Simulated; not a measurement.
# CaO (Fm-3m): V_Ca-P_O, q = −3

Aim: the structure, spin and electronic states of V_Ca-P_O in CaO (Fm-3m) with charge −3. The model is a cell of 32 host atoms with 1 site emptied and P put on another atom's site.

Method: plane-wave PAW DFT, PBEsol; relaxation and single points of a defect supercell at fixed charge in a uniform background.

### 1. Set-up

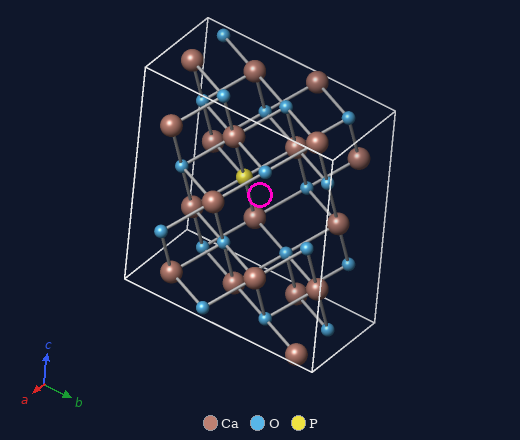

Start, viewed slightly off an axis; calcium pink, oxygen blue, phosphorus yellow. A ring marks the centre wherever it is empty. Some periodic images of atoms are drawn too.

The cell holds 31 atoms: 15 Ca, 15 O and 1 P. Cell: a = 8.257 Å, b = 8.257 Å, c = 8.257 Å, α = 109.5°, β = 109.5°, γ = 109.5°. It derives from CaO (space group Fm-3m). Nearest the centre at fractional (0.125, 0.375, 0.250): P17 at 1.19 Å, O26 at 2.66 Å, O18 at 2.66 Å, Ca13 at 2.66 Å, Ca1 at 2.66 Å, Ca3 at 2.66 Å, Ca6 at 2.66 Å, O23 at 2.66 Å. The cell carries charge −3.

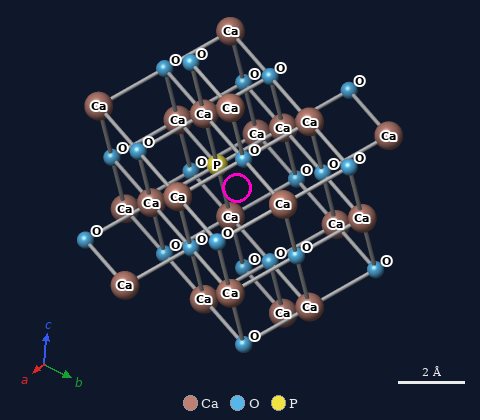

The atoms within 5 Å of the centre. A ring marks the centre wherever it is empty.

The host's dielectric constants go in as inputs: 3.86 for the electrons alone, 15.74 with the ions, computed on the host (DFPT, PBEsol).

The cell's shortest repeat is 8.3 Å.

Spin is on, and the cell's moment is fixed at 2 μB.

### 2. Geometry, PBEsol

Random displacements of about 0.05 Å break the site symmetry at the start, so that the relaxation can reach a distorted minimum if there is one. Forces are taken at one point at (¼, ¼, ¼). The cell holds 3 electrons more than the neutral one, with a uniform background that keeps it neutral on the whole. The moment is locked at 2 μB to get this spin state; other moments, where tried, are runs of their own.

qm3_M2.relax/input.yaml reads:

```yaml
crystal:
  lattice:
    - [-4.76713815, 4.76713815, 4.76713815]
    - [4.76713815, -4.76713815, 4.76713815]
    - [4.76713815, 4.76713815, -4.76713815]
  atoms:
    - { symbol: Ca, position: [0.0, 0.0, 0.0] }
    - { symbol: Ca, position: [0.0, 0.25, 0.75] }
    - { symbol: Ca, position: [0.0, 0.5, 0.5] }
    - { symbol: Ca, position: [0.0, 0.75, 0.25] }
    - { symbol: Ca, position: [0.25, 0.0, 0.75] }
    - { symbol: Ca, position: [0.25, 0.25, 0.5] }
    - { symbol: Ca, position: [0.25, 0.5, 0.25] }
    - { symbol: Ca, position: [0.25, 0.75, 0.0] }
    - { symbol: Ca, position: [0.5, 0.0, 0.5] }
    - { symbol: Ca, position: [0.5, 0.25, 0.25] }
    - { symbol: Ca, position: [0.5, 0.5, 0.0] }
    - { symbol: Ca, position: [0.5, 0.75, 0.75] }
    - { symbol: Ca, position: [0.75, 0.0, 0.25] }
    - { symbol: Ca, position: [0.75, 0.25, 0.0] }
    - { symbol: Ca, position: [0.75, 0.5, 0.75] }
    - { symbol: Ca, position: [0.75, 0.75, 0.5] }
    - { symbol: O, position: [0.0, 0.0, 0.5] }
    - { symbol: O, position: [0.0, 0.25, 0.25] }
    - { symbol: O, position: [0.0, 0.5, 0.0] }
    - { symbol: O, position: [0.0, 0.75, 0.75] }
    - { symbol: O, position: [0.25, 0.0, 0.25] }
    - { symbol: O, position: [0.25, 0.25, 0.0] }
    - { symbol: O, position: [0.25, 0.5, 0.75] }
    - { symbol: O, position: [0.25, 0.75, 0.5] }
    - { symbol: O, position: [0.5, 0.0, 0.0] }
    - { symbol: O, position: [0.5, 0.25, 0.75] }
    - { symbol: O, position: [0.5, 0.5, 0.5] }
    - { symbol: O, position: [0.5, 0.75, 0.25] }
    - { symbol: O, position: [0.75, 0.0, 0.75] }
    - { symbol: O, position: [0.75, 0.25, 0.5] }
    - { symbol: O, position: [0.75, 0.5, 0.25] }
    - { symbol: O, position: [0.75, 0.75, 0.0] }
  supercell: [1, 1, 1]
  defects: [{ vacancy: 6 }, { substitution: { at: 17, symbol: P } }]
total_charge: -3
basis:
  ecutwfc: 420
  xc_grid: 2
hamiltonian:
  xc: pbesol
kpoints:
  mp_grid: { grid: [1, 1, 1], shift: [0.25, 0.25, 0.25] }
magnetization:
  spin_polarized: true
  initial_magnetization: 2
  spin_locking: { lock_magnetization: hard }
scf:
  occupations: { method: fixed }
  max_iter: 60
output:
  forces: true
  charged_corrections:
    epsilon: 3.86
    static_epsilon: 15.74
    defect_position: [0.125, 0.375, 0.25]
relax:
  f_tol: 0.02
  max_steps: 80
  random_displacement: { amplitude: 0.05, seed: 8865 }
checkpoint:
  write: "../qm3_M2.relax.run"
  compress: false
  write_wavefunctions: true
  write_every: 100000
```

Run with:

```bash
> dft run input.yaml --threads 2 --pin off --max-ram 3768MiB --backend cpu --events-out ev --progress --plain --runs-dir out
```

Numbers of over 12 decimals in the logs are rounded to 6 here.

Log:

```text
[... repeated set-up lines and file paths are left out, and long positions are rounded to six places ...]
Engine: dft, aarch64-unknown-linux-gnu
Pseudopotentials: kind: paw
Pseudopotential: Ca, paw, valence charge 10, recommended cutoff 420 eV (normal), Ca.paw
Pseudopotential: O, paw, valence charge 6, recommended cutoff 420 eV (normal), O.paw
Pseudopotential: P, paw, valence charge 5, recommended cutoff 420 eV (normal), P.paw
Functional definition: PBEsol
  exchange = pbesol_x
  correlation = pbesol_c
Crystal: 31 atoms, lattice volume = 433.344 Å³
Basis set: ecut = 420 eV, 8391 PW (Γ), exchange–correlation on 120×120×120 points (8 copies of the dense FFT grid, shifted against one another)
Bands: 156, of which v1, the nominal top of the filled ones, is band 124 counted from 1 (123 counted from 0)
Symmetry: 1 space group operations
k-points: 1
Non-local potential: Ca, projectors of the file, l = 0: 3, l = 1: 2, l = 2: 2
Non-local potential: O, projectors of the file, l = 0: 2, l = 1: 2, l = 2: 1
Non-local potential: P, projectors of the file, l = 0: 2, l = 1: 2, l = 2: 2
PAW form: soft (Blöchl's): semilocal exchange-correlation on the pseudo side does not see the compensation charge
PAW frozen core: Ca, regenerated for the run's functional, and the local potential with it (the file was generated under x = pbe(κ = 0.804, μ = 0.219515), c = pbe(β = 0.066725))
PAW frozen core: O, regenerated for the run's functional, and the local potential with it (the file was generated under x = pbe(κ = 0.804, μ = 0.219515), c = pbe(β = 0.066725))
PAW frozen core: P, regenerated for the run's functional, and the local potential with it (the file was generated under x = pbe(κ = 0.804, μ = 0.219515), c = pbe(β = 0.066725))
PAW one-centre angular grid: Ca, 110 points (default); XC on 64 Gauss nodes
PAW one-centre angular grid: O, 110 points (default); XC on 64 Gauss nodes
PAW one-centre angular grid: P, 110 points (default); XC on 64 Gauss nodes
Initial density: superposition of atomic densities (chi_scale 0.1, normalization cell, long waves kept (reshape's long-wave potential 0.23 eV rms))
Starting moments: Σ|m| = 2 μB on 31 of 31 sites
Initial wavefunctions: pseudopotential atomic-orbital guess
Functional: x = pbesol(κ = 0.804, μ = 0.123457), c = pbesol(β = 0.046)
SCF iter   1: F=—  HF=-36096.641871 eV  |F-HF|=—  |Δ(HF+E_count)|=         —  Δρ=7.66e-2 (↑7.34e-2 ↓7.66e-2)  dr2=1.22e2  dr2_m=2.23e-1  M=2.000 μB ∫|m|=2.029 μB  β_m=0.30  ethr=3.10e-3  ⟨swp⟩=7.0  Hψ=1145  notcnv=0  defer=58
preconditioner: auto → Resta (q_TF=auto, 2.486 Å⁻¹)  ε∞=3.6  [insulator: Δε(μ)=0.071 eV  Ē_g=16.465 eV  n_scr=134 (ndim 8)  ℏωp=26.3 eV  f_vac=0.001  ε∞_Penn≈3.6]
spin=Collinear: Resta preconditioning applied to the charge; magnetization (m = ρ↑ − ρ↓) channel mixes plain (no charge-response kernel on spin).
SCF iter   2: F=—  HF=-36075.094380 eV  |F-HF|=—  |Δ(HF+E_count)|=    2.15e1  Δρ=1.84e-2 (↑1.77e-2 ↓1.84e-2)  dr2=9.70e0  dr2_m=1.24e-1  M=2.000 μB ∫|m|=2.040 μB  β_m=0.32  ethr=3.10e-3  ⟨swp⟩=4.0  Hψ=699  notcnv=0  defer=56
SCF iter   3: F=—  HF=-36073.897315 eV  |F-HF|=—  |Δ(HF+E_count)|=    1.20e0  Δρ=1.19e-2 (↑1.08e-2 ↓1.19e-2)  dr2=2.98e0  dr2_m=5.85e-2  M=2.000 μB ∫|m|=2.043 μB  β_m=0.49  ethr=3.10e-3  ⟨swp⟩=2.5  Hψ=358  notcnv=0  defer=60
SCF iter   4: F=—  HF=-36073.777438 eV  |F-HF|=—  |Δ(HF+E_count)|=   1.20e-1  Δρ=8.44e-3 (↑7.07e-3 ↓8.44e-3)  dr2=1.01e0  dr2_m=1.59e-2  M=2.000 μB ∫|m|=2.034 μB  β_m=0.48  ethr=1.20e-3  ⟨swp⟩=5.0  Hψ=466  notcnv=0  defer=57
SCF iter   5: F=—  HF=-36073.702057 eV  |F-HF|=—  |Δ(HF+E_count)|=   7.54e-2  Δρ=2.75e-3 (↑2.55e-3 ↓2.75e-3)  dr2=1.11e-1  dr2_m=4.94e-3  M=2.000 μB ∫|m|=2.038 μB  β_m=0.55  ethr=4.07e-4  ⟨swp⟩=2.0  Hψ=416  notcnv=0  defer=58
SCF iter   6: F=—  HF=-36073.722636 eV  |F-HF|=—  |Δ(HF+E_count)|=   2.06e-2  Δρ=1.13e-3 (↑1.05e-3 ↓1.13e-3)  dr2=1.83e-2  dr2_m=4.66e-4  M=2.000 μB ∫|m|=2.043 μB  β_m=0.59  ethr=4.49e-5  ⟨swp⟩=5.0  Hψ=415  notcnv=0  defer=60
SCF iter   7: F=—  HF=-36073.727089 eV  |F-HF|=—  |Δ(HF+E_count)|=   4.45e-3  Δρ=5.20e-4 (↑5.20e-4 ↓4.73e-4)  dr2=3.83e-3  dr2_m=1.30e-4  M=2.000 μB ∫|m|=2.047 μB  β_m=0.63  ethr=7.39e-6  ⟨swp⟩=4.0  Hψ=385  notcnv=0  defer=60
SCF iter   8: F=—  HF=-36073.729170 eV  |F-HF|=—  |Δ(HF+E_count)|=   2.08e-3  Δρ=2.37e-4 (↑2.37e-4 ↓2.11e-4)  dr2=6.55e-4  dr2_m=5.05e-5  M=2.000 μB ∫|m|=2.047 μB  β_m=0.71  ethr=1.54e-6  ⟨swp⟩=2.0  Hψ=420  notcnv=0  defer=60
SCF iter   9: F=—  HF=-36073.729644 eV  |F-HF|=—  |Δ(HF+E_count)|=   4.74e-4  Δρ=1.75e-4 (↑1.75e-4 ↓1.58e-4)  dr2=3.18e-4  dr2_m=4.10e-5  M=2.000 μB ∫|m|=2.048 μB  β_m=0.81  ethr=2.64e-7  ⟨swp⟩=2.5  Hψ=441  notcnv=0  defer=60
SCF iter  10: F=—  HF=-36073.729868 eV  |F-HF|=—  |Δ(HF+E_count)|=   2.25e-4  Δρ=1.84e-4 (↑1.84e-4 ↓1.36e-4)  dr2=3.07e-4  dr2_m=3.65e-5  M=2.000 μB ∫|m|=2.048 μB  β_m=0.91  ethr=1.28e-7  ⟨swp⟩=3.0  Hψ=447  notcnv=0  defer=60
SCF iter  11: F=—  HF=-36073.730078 eV  |F-HF|=—  |Δ(HF+E_count)|=   2.09e-4  Δρ=1.61e-4 (↑1.61e-4 ↓1.30e-4)  dr2=2.40e-4  dr2_m=3.55e-5  M=2.000 μB ∫|m|=2.048 μB  β_m=0.95  ethr=1.24e-7  ⟨swp⟩=4.0  Hψ=463  notcnv=0  defer=60
SCF iter  12: F=—  HF=-36073.730323 eV  |F-HF|=—  |Δ(HF+E_count)|=   2.45e-4  Δρ=1.52e-4 (↑1.52e-4 ↓1.09e-4)  dr2=1.95e-4  dr2_m=3.12e-5  M=2.000 μB ∫|m|=2.049 μB  β_m=0.98  ethr=9.70e-8  ⟨swp⟩=3.0  Hψ=533  notcnv=0  defer=60
SCF iter  13: F=—  HF=-36073.730469 eV  |F-HF|=—  |Δ(HF+E_count)|=   1.46e-4  Δρ=1.38e-4 (↑1.38e-4 ↓9.75e-5)  dr2=1.50e-4  dr2_m=2.53e-5  M=2.000 μB ∫|m|=2.049 μB  β_m=0.34  ethr=7.87e-8  ⟨swp⟩=3.5  Hψ=462  notcnv=0  defer=60
SCF iter  14: F=—  HF=-36073.730585 eV  |F-HF|=—  |Δ(HF+E_count)|=   1.16e-4  Δρ=1.16e-4 (↑1.16e-4 ↓7.41e-5)  dr2=8.74e-5  dr2_m=2.11e-5  M=2.000 μB ∫|m|=2.049 μB  β_m=0.68  ethr=6.03e-8  ⟨swp⟩=3.5  Hψ=507  notcnv=0  defer=60
SCF iter  15: F=—  HF=-36073.730815 eV  |F-HF|=—  |Δ(HF+E_count)|=   2.30e-4  Δρ=7.88e-5 (↑7.88e-5 ↓6.34e-5)  dr2=5.19e-5  dr2_m=1.04e-5  M=2.000 μB ∫|m|=2.049 μB  β_m=1.00  ethr=3.52e-8  ⟨swp⟩=3.5  Hψ=649  notcnv=0  defer=60
SCF iter  16: F=—  HF=-36073.730925 eV  |F-HF|=—  |Δ(HF+E_count)|=   1.10e-4  Δρ=3.00e-5 (↑3.00e-5 ↓2.72e-5)  dr2=1.73e-5  dr2_m=1.08e-6  M=2.000 μB ∫|m|=2.050 μB  β_m=1.00  ethr=2.09e-8  ⟨swp⟩=4.5  Hψ=620  notcnv=0  defer=60
SCF iter  17: F=—  HF=-36073.730925 eV  |F-HF|=—  |Δ(HF+E_count)|=   5.05e-7  Δρ=3.97e-5 (↑3.97e-5 ↓2.97e-5)  dr2=1.73e-5  dr2_m=1.19e-6  M=2.000 μB ∫|m|=2.049 μB  β_m=0.82  ethr=4.03e-9  ⟨swp⟩=5.5  Hψ=913  notcnv=0
[...]
SCF iter   4: F=—  HF=-36076.310772 eV  |F-HF|=—  |Δ(HF+E_count)|=   8.15e-4  Δρ=2.65e-5 (↑2.65e-5 ↓2.52e-5)  dr2=7.96e-6  dr2_m=3.07e-7  M=2.000 μB ∫|m|=2.052 μB  β_m=0.63  ethr=3.43e-8  ⟨swp⟩=2.0  Hψ=381  notcnv=0  defer=59
SCF iter   5: F=—  HF=-36076.310772 eV  |F-HF|=—  |Δ(HF+E_count)|=   2.64e-7  Δρ=8.21e-6 (↑8.21e-6 ↓8.02e-6)  dr2=9.14e-7  dr2_m=1.83e-8  M=2.000 μB ∫|m|=2.052 μB  β_m=0.65  ethr=3.21e-9  ⟨swp⟩=2.0  Hψ=365  notcnv=0  defer=59
SCF iter   6: F=—  HF=-36076.310772 eV  |F-HF|=—  |Δ(HF+E_count)|=   3.24e-8  Δρ=4.20e-6 (↑3.74e-6 ↓4.20e-6)  dr2=2.24e-7  dr2_m=3.35e-9  M=2.000 μB ∫|m|=2.052 μB  β_m=0.63  ethr=3.68e-10  ⟨swp⟩=2.0  Hψ=391  notcnv=0  defer=59
SCF iter   7: F=-36076.310772 eV  HF=-36076.310772 eV  |F-HF|=2.34e-9  |Δ(HF+E_count)|=   1.02e-8  Δρ=1.02e-6 (↑1.02e-6 ↓9.73e-7)  dr2=1.10e-8  dr2_m=4.97e-10  M=2.000 μB ∫|m|=2.052 μB  ethr=4.03e-11  ⟨swp⟩=4.0  Hψ=770  notcnv=0
SCF 9 converged in 7 iterations: F = -36076.310772 eV  dr2 = 1.10e-8
relax step   9: F+E_penalty+E_count = -36076.31077192 eV  Δ(F+E_penalty+E_count) = -1.120e-3 eV  max|allowed force component| = 7.828e-3 eV/Å  Δτ_max = 0.0087 Å  (7 SCF iters, accepted)
NSCF: frozen V_eff on 1 k-points
the band table was solved once a step of the walk had ended and its energy, with any forces and stress, was formed, with the checks that follow a solve (1594 applications of the Hamiltonian). They found nothing against the state; [...]
SCF converged after 7 iterations
Stability checked in part: among states of this total moment the steps that led to this state did not find it unstable. No probe was made; neither looks for a lower state of another moment (fixed_total_moment; see scf.lower_state_search)
Magnetization: 2.0000 μB (125.0000 up, 123.0000 down)
Absolute magnetization: 2.0580 μB (∫|ρ↑−ρ↓|, with the PAW one-centre terms)
Spin contamination: 0.0048 ħ² per cell (⟨S²⟩ above its minimum at these occupations)
Per-site moments (μB) at R_I (Å): [(0.057197, 0.928408), (0.00574617, 0.960627), (0.010490, 0.919087), [... 28 left out ...]
Free energy (F): -36076.310772 eV
Harris-Foulkes:  -36076.310772 eV  (|F-HF|=2.34e-9)
Internal energy: -36076.310772 eV  (E = F + TS)
E sigma→0 (E₀):  -36076.310772 eV
Fermi energy:    10.742815 (↑ 12.106093, ↓ 8.785296) eV
--- Per-component energies (eV) ---
  E_band       = -1509.293096
  E_kinetic    = 6963.421135
  E_local      = -14310.224648  (includes V_loc(G=0)·N_el)
  E_nonlocal   = 1738.427888
  E_hartree    = 4858.384849
  E_xc         = -3251.512362
  E_vxc        = -4098.190025  (∫ρ·V_xc dr)
  E_paw        = -15395.272832  (= ΣΔE_a)
  E_vpaw       = -1519.534068  (= ΣTr[D̂ρ^β])
  E_aug_tail   = 0.036416  (compensation charges beyond the density's cutoff)
  E_ewald      = -16681.928548
  E_core_change = 2.357329  (= ΣΔE_core)
  E_smearing   = -0.000000  (= −TS)
  E_closure    = 0.000000  (closes the sum)
  E_deformation_potential = -56.972989  (in the stress; not in F)
  Σ components = -36076.310772   (vs F -36076.310772, Δ=0.00e0)
--- Forces (eV/Å), atoms counted from 1 ---
  atom   1  Ca     0.00150461    -0.00255991    -0.00453377
  atom   2  Ca     0.00058986     0.00627418    -0.00782885
  atom   3  Ca     0.00118394    -0.00310374    -0.00438132
  atom   4  Ca    -0.00177014    -0.00051154    -0.00291721
  atom   5  Ca     0.00622521     0.00221633    -0.00319259
  atom   6  Ca    -0.00222236     0.00370347    -0.00209605
  atom   7  Ca     0.00542728     0.00285917     0.00092057
  atom   8  Ca    -0.00200907     0.00390280     0.00012512
  atom   9  Ca    -0.00068418    -0.00560775    -0.00377217
  atom  10  Ca    -0.00014174     0.00438934    -0.00174404
  atom  11  Ca    -0.00505433    -0.00148463     0.00366775
  atom  12  Ca    -0.00589982    -0.00252510     0.00523522
  atom  13  Ca    -0.00182371    -0.00172710    -0.00615031
  atom  14  Ca     0.00261292    -0.00048886    -0.00651854
  atom  15  Ca     0.00410730    -0.00122771    -0.00291135
  atom  16  O      0.00059706     0.00025057    -0.00007453
  atom  17  P      0.00439750     0.00221366     0.00421924
  atom  18  O      0.00125033     0.00077027     0.00577256
  atom  19  O     -0.00456316    -0.00186592     0.00667443
  atom  20  O      0.00162119    -0.00500662    -0.00136370
  atom  21  O     -0.00544074    -0.00034961     0.00253088
  atom  22  O     -0.00275098    -0.00238088    -0.00164438
  atom  23  O     -0.00191207    -0.00097878     0.00364736
  atom  24  O     -0.00131945    -0.00008473    -0.00112508
  atom  25  O      0.00259292    -0.00186057     0.00571888
  atom  26  O      0.00017909     0.00286309     0.00338477
  atom  27  O      0.00057350    -0.00154172     0.00151507
  atom  28  O     -0.00104326     0.00184226     0.00133599
  atom  29  O      0.00233898     0.00252333     0.00065265
  atom  30  O      0.00106302    -0.00043386     0.00248021
  atom  31  O      0.00036418    -0.00006213     0.00234692
  max |Σ_I F_I| component: 2.63e-5 eV/Å
--- Charged-cell corrections in eV (Makov–Payne, q = -3.000 e, ε = 15.740) ---
  F (periodic)     = -36076.310772  (uncorrected; the corrections below are reported, never added to it)
  E_corr1          = +1.571382  (monopole, q²α_M/2εL)
  F Makov-Payne    = -36074.739390  (F + E_corr1; no measured alignment; for a localised charge, not one spread in a band: unchecked)
  no potential alignment in this run, which stands beside a crystal: run the host's input off dft write-host-input, and read the two finished runs by dft place-levels (neither reads a slab, a wire or a sheet, whose cell leaves a vacuum)
--- Band table (eV) ---
  k-point 0 ↑: bands = ["-30.0066", "-30.0054", "-29.9894", "-29.9451", [... 148 left out ...] "15.0800", "15.0972", "15.2326", "15.2381"]
  k-point 0 ↓: bands = ["-29.9999", "-29.9987", "-29.9853", "-29.9276", [... 148 left out ...] "15.1188", "15.1311", "15.2698", "15.2842"]
--- Relaxed structure (9 steps of the walk, 8 accepted, 0 SCFs on fresh bases) ---
  F+E_penalty+E_count = -36076.31077192 eV   max|allowed force component| = 7.828e-3 eV/Å
  atoms:
    - { symbol: Ca, position: [-0.001135, -0.019001, -0.009499] }
    - { symbol: Ca, position: [0.003134, 0.251288, 0.766262] }
    - { symbol: Ca, position: [-0.002640, 0.516144, 0.514480] }
    - { symbol: Ca, position: [0.000934, 0.745312, 0.248589] }
    - { symbol: Ca, position: [0.246892, -0.002100, 0.750421] }
    - { symbol: Ca, position: [0.256868, 0.239116, 0.506654] }
    - { symbol: Ca, position: [0.255285, 0.744654, 0.007853] }
    - { symbol: Ca, position: [0.495925, -0.014647, 0.489255] }
    - { symbol: Ca, position: [0.490724, 0.252309, 0.248643] }
    - { symbol: Ca, position: [0.493419, 0.502304, 0.004789] }
    - { symbol: Ca, position: [0.485419, 0.733540, 0.730952] }
    - { symbol: Ca, position: [0.759805, 0.001979, 0.248699] }
    - { symbol: Ca, position: [0.731399, 0.250268, -0.017313] }
    - { symbol: Ca, position: [0.745042, 0.496026, 0.746659] }
    - { symbol: Ca, position: [0.737215, 0.746045, 0.492328] }
    - { symbol: O, position: [-0.002480, -0.001801, 0.512141] }
    - { symbol: P, position: [0.054354, 0.309425, 0.248493] }
    - { symbol: O, position: [-0.018692, 0.502890, -0.021442] }
    - { symbol: O, position: [-0.001181, 0.747365, 0.752014] }
    - { symbol: O, position: [0.262896, -0.009420, 0.248614] }
    - { symbol: O, position: [0.255381, 0.234391, -0.017644] }
    - { symbol: O, position: [0.247100, 0.499486, 0.759312] }
    - { symbol: O, position: [0.251303, 0.772895, 0.518595] }
    - { symbol: O, position: [0.498085, -0.002866, -0.004261] }
    - { symbol: O, position: [0.495400, 0.243929, 0.745143] }
    - { symbol: O, position: [0.521591, 0.500591, 0.514830] }
    - { symbol: O, position: [0.519861, 0.766640, 0.248589] }
    - { symbol: O, position: [0.736326, -0.011271, 0.737870] }
    - { symbol: O, position: [0.750931, 0.249955, 0.501389] }
    - { symbol: O, position: [0.738091, 0.502983, 0.248589] }
    - { symbol: O, position: [0.733930, 0.734574, -0.014984] }
```

Elapsed: 4 min, on 2 threads of Arm Neoverse N1, shared host; peak memory 1 GiB; 7.7 min of CPU time.

(Continued in part 2 of 2.)

[Logs are printed without paths, hosts, clocks, repeated set-up lines and the standing remarks that a program may print on its own settings, such as how far it seeks lower states.]

[Hosts, paths, dates, database ids (printed as entryN), source tags and the programs' standing remarks are cut or masked in the printed files.]

[A defect's name tells the site on which it was built; relaxed atoms can leave that site.]

[For some hosts the program warned that the k-mesh of the response run may be too coarse for force constants and the static dielectric constant; such warnings are not shown here.]
